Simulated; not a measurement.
# Single-point calculation, with input and output: C2H8Be2

The run: single-point calculation of C2H8Be2. Method and program: RKS PBE-D4/def2-TZVP.

The geometry comes from this level: r2SCAN-D4/def2-TZVP. Figures and captions count atoms from 1; the log counts them from 0 in places.

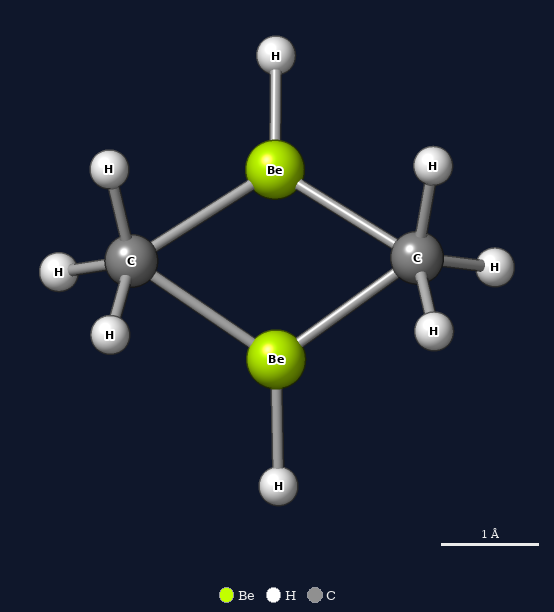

Figure 1. The input geometry (ball-and-stick view, seen at a tilt). Sticks mark near contacts. Bond lengths as drawn: Be–C 1.83 Å, Be–H 1.35 Å and C–H 1.09 to 1.10 Å.

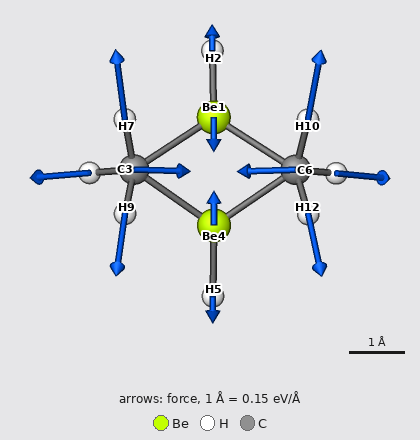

Figure 2. Forces on the atoms as blue arrows (ball-and-stick view, seen at a tilt; atoms are numbered from 1 in the order of the input). The largest act on H8, H11 (0.23 eV/Å); H7, H9, H10, H12 (0.22 eV/Å); C3, C6 (0.17 eV/Å); Be1, Be4 (0.10 eV/Å), among others. The geometry is not a stationary point of this energy.

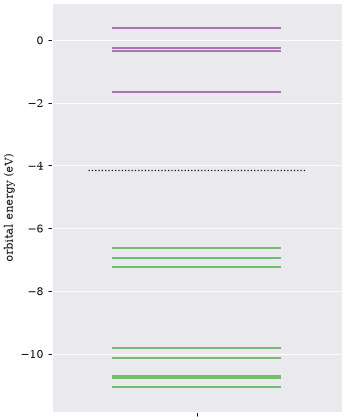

Figure 3. Orbital energies near the frontier; the dotted line parts filled from empty levels, and levels within 0.02 eV of each other stand side by side. Highest filled −6.64 eV, lowest empty −1.65 eV, 4.99 eV apart.

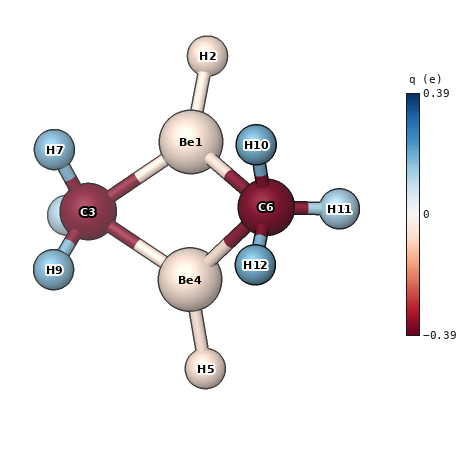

Figure 4. Mulliken charges, as the colour of each atom (ball-and-stick view, seen at a tilt; atoms are numbered from 1 in the order of the input; Mulliken charges depend strongly on the basis). By element: Be −0.06, H −0.07 to +0.18 and C −0.37 e.

The input that produced these results follows, with the program's output.

Input:
```yaml
crystal:
  periodic: [false, false, false]
  atoms:
    - {symbol: Be, position_ang: [-0.888892, 0.521935, 0.037051]}
    - {symbol: H, position_ang: [-2.046343, 1.207747, -0.030116]}
    - {symbol: C, position_ang: [-0.727466, -1.300490, 0.039588]}
    - {symbol: Be, position_ang: [0.765531, -0.421369, -0.548083]}
    - {symbol: H, position_ang: [1.710973, -0.934384, -1.358946]}
    - {symbol: C, position_ang: [0.780248, 1.257473, 0.178974]}
    - {symbol: H, position_ang: [-1.399964, -1.180851, 0.904480]}
    - {symbol: H, position_ang: [-1.299330, -1.830735, -0.721740]}
    - {symbol: H, position_ang: [0.043339, -2.004066, 0.393733]}
    - {symbol: H, position_ang: [0.308231, 1.717346, 1.062327]}
    - {symbol: H, position_ang: [1.001983, 2.073104, -0.509055]}
    - {symbol: H, position_ang: [1.751690, 0.894280, 0.551787]}
basis:
  gaussian: {orbitals: def2-TZVP, initial_orbitals: start.molden}
hamiltonian: {xc: pbe, dispersion: d4}
scf: {omitted_lower_state_checks: [starts]}
output: {forces: true, orbitals: {seedname: orbitals}}
```

Launched with:
```bash
dft run in.yaml --threads 4 --pin off --events-out ev --progress --plain --max-ram 3916MiB
```

What the program printed:
```
Functional definition: PBE
  name "PBE"
  cite "Perdew, Burke & Ernzerhof, Phys. Rev. Lett. 77, 3865 (1996) doi:10.1103/PhysRevLett.77.3865"
  parent pbe
  parameter kappa = 0.804
  parameter beta = 0.06672455060314922
  exchange = pbe_x(kappa = kappa, mu = beta*pi^2/3)
  correlation = pbe_c(beta = beta)
these checks for a lower state are left out or cut short: starts
994 factors; their error is unknown
mean field evaluation 1: about -3002.6325 eV, gradient 6.4e0 eV
mean field evaluation 2: about -3002.6894 eV, gradient 5.6e-2 eV
mean field evaluation 4: about -3002.6697 eV, gradient 1.6e-4 eV
mean field -3002.66973067 eV, -110.3460773195 hartree, gradient 9.2e-6 eV, S^2 0.000000; 0 other end points of the search recorded, 0 dependent functions left out
the calculation of the forces begins
reference -3002.66979358 eV, -110.3460796313 hartree; 14, 14 occupied and 134, 134 virtual orbitals, 994 factors
Total energy: -3002.87738232 eV, -110.3537083770 hartree
Atom 0 at    -0.888892     0.521935     0.037051 Å, force     0.081221    -0.046449    -0.028078 eV/Å
Atom 1 at    -2.046343     1.207747    -0.030116 Å, force    -0.066496     0.038822     0.007363 eV/Å
Atom 2 at    -0.727466    -1.300490     0.039588 Å, force     0.067175     0.150163    -0.051172 eV/Å
Atom 3 at     0.765531    -0.421369    -0.548083 Å, force    -0.080936     0.046209     0.029276 eV/Å
Atom 4 at     1.710973    -0.934384    -1.358946 Å, force     0.059301    -0.032955    -0.037144 eV/Å
Atom 5 at     0.780248     1.257473     0.178974 Å, force    -0.095679    -0.127004    -0.066254 eV/Å
Atom 6 at    -1.399964    -1.180851     0.904480 Å, force    -0.140807     0.037182     0.170969 eV/Å
Atom 7 at    -1.299330    -1.830735    -0.721740 Å, force    -0.119478    -0.103723    -0.170724 eV/Å
Atom 8 at     0.043339    -2.004066     0.393733 Å, force     0.166180    -0.137775     0.062430 eV/Å
Atom 9 at     0.308231     1.717346     1.062327 Å, force    -0.109018     0.091237     0.173897 eV/Å
Atom 10 at     1.001983     2.073104    -0.509055 Å, force     0.040627     0.168014    -0.155936 eV/Å
Atom 11 at     1.751690     0.894280     0.551787 Å, force     0.197910    -0.083722     0.065373 eV/Å
Dipole moment:     0.100628    -0.082016     0.416742 e Å
Checks for a lower state left out: starts
```

Summary:

| quantity | value |
| --- | --- |
| outcome | converged |
| total energy | −3002.8774 eV |
| mean-field energy | −3002.6698 eV |
| dispersion energy | −0.2076 eV |
| SCF solution under orbital rotations | stable |
| HOMO | −6.64 eV |
| LUMO | −1.65 eV |
| largest force (length of the vector) | 0.233 eV/Å |
| dipole moment | 2.10 D |
| hardware | 4 threads of Intel Xeon, 122 GiB of memory available, shared host |
| wall time | 0.65 s (CPU time 2.1 s) |
| peak memory | 0.31 GiB |
